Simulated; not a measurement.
# Optical response of SrLi₂SnS₄

SrLi₂SnS₄, tetragonal, space group I4̄2m (No. 121), with a = 6.659 Å and c = 7.918 Å. The response was computed with LDA, for independent particles, on a mesh of 6 × 6 × 6 k-points, with Gaussian lines of 0.17 eV full width.

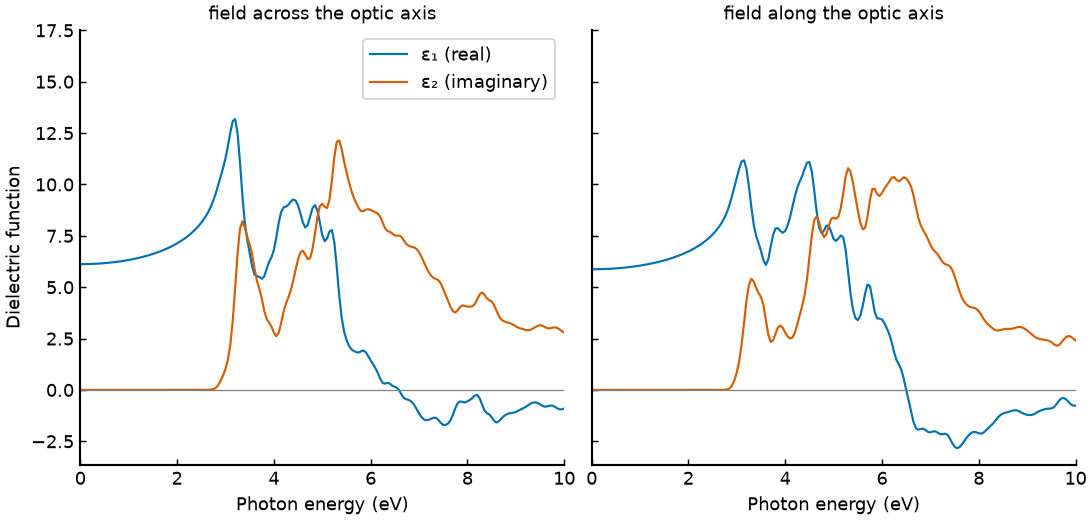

The curve of ε₁ starts from ε∞ = 6.12 with the field across the optic axis, which gives a refractive index of 2.47 for light well below the gap. ε₂ is largest at 5.3 eV, where it reaches 12.1, with further clear peaks at 3.4 and 8.3 eV. ε₁ turns negative at 6.6 eV. With the field along the optic axis, ε₁ starts from 5.87 (an index of 2.42). ε₂ is largest at 5.3 eV (10.8) and almost as large at 6.2 eV, with further clear peaks at 3.3 and 4.6 eV. ε₁ turns negative at 6.5 eV. The smallest vertical gap on the mesh is 2.46 eV, yet ε₂ stays very small up to about 2.9 eV: the transitions in between are weak.

Small bumps, above all near the onset, can be left over from the k-mesh. Excitons are missing, so measured absorption is stronger near its onset. Local fields are left out too. Since LDA tends to underestimate gaps, a measured spectrum probably starts at higher energy, and what the run absorbs below the true gap is an error of the functional. Spin–orbit coupling, sizeable for Sn, isn't included.

Measured cost: 39 s on 4 threads of Intel Xeon 6975P-C (Granite Rapids), shared host (SCF and optical response, LDA, SrLi2SnS4, 8 atoms, k-mesh 5×5×5, cutoff 420 eV, dense mesh 6×6×6).
